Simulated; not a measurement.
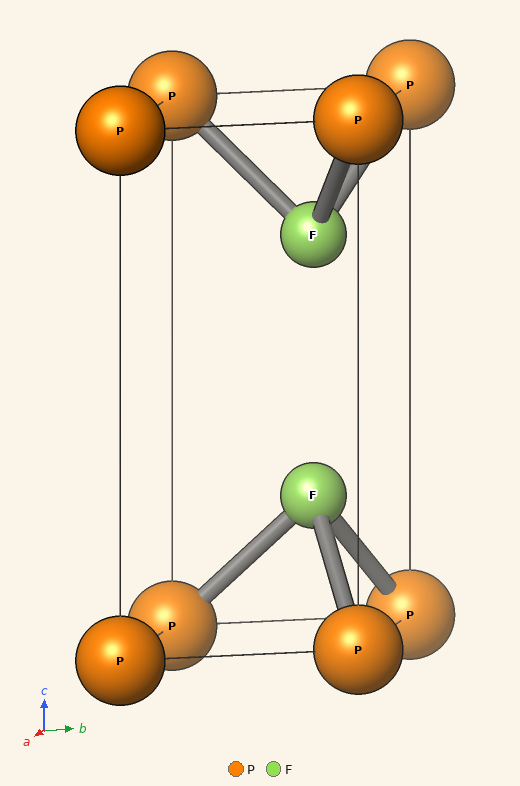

Ball-and-stick representation of a periodic structure, projected slightly off an axis. Thin lines show the conventional unit cell, with boundary atoms drawn in all their periodic places. Cell: a = 2.75 Å, b = 2.75 Å, c = 5.89 Å, α = 90.00°, β = 90.00°, γ = 120.00°.

It goes back to a structure type filled with these elements by a generator (whether the compound takes this form wasn't checked). Earlier steps of the study may have refined or changed the cell and positions. An electronic-structure calculation with the program was run on it.

**State composition, symmetry and coordination.**

This is PF2. The structure has P-6m2 (No. 187) symmetry and a primitive hexagonal lattice. It has 3 atoms to the cell (1 P, 2 F). P bonds to six F in a trigonal prismatic arrangement at about 2.2 Å. F bonds to three P in a trigonal pyramidal arrangement at about 2.2 Å. The bonds build PF2 layers parallel to (001).

Results below were computed with an electronic-structure code, DFT PBE+D3(BJ), scalar-relativistic, plane waves, PAW; the settings were a basis cut at 420 eV, an 18×18×8 sampling of the Brillouin zone, Gaussian smearing of 0.1 eV, no spin polarisation.

**Classify it as metallic or gapped, with the value.**

A metal: bands cross the Fermi level.

**Give the Bader charge of each element.**

P +1.15 e; F -0.57 e.

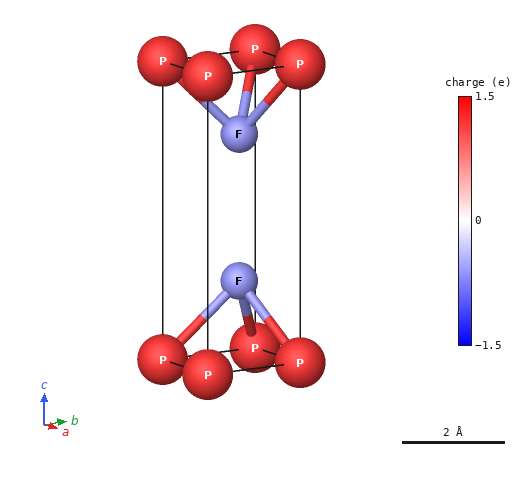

The atoms coloured by those charges. The run's cell of 3 atoms is drawn.

**Is this an equilibrium geometry for the method given?**

Yes. All forces vanish to within 0.01 eV/Å. The pressure is 0.0 GPa, close to zero.

The PBE+D3(BJ) single point behind this (3 atoms in its input) took 44 s (wall time) on one thread of Intel Xeon at 2.7 GHz, with a peak memory of 0.43 GiB. Launch command: `dft run input.yaml --threads 1 --pin off --max-ram 2560MiB --backend cpu --events-out ev --progress --plain --runs-dir out`. The host was shared, so the time is rough. The program was a development build.
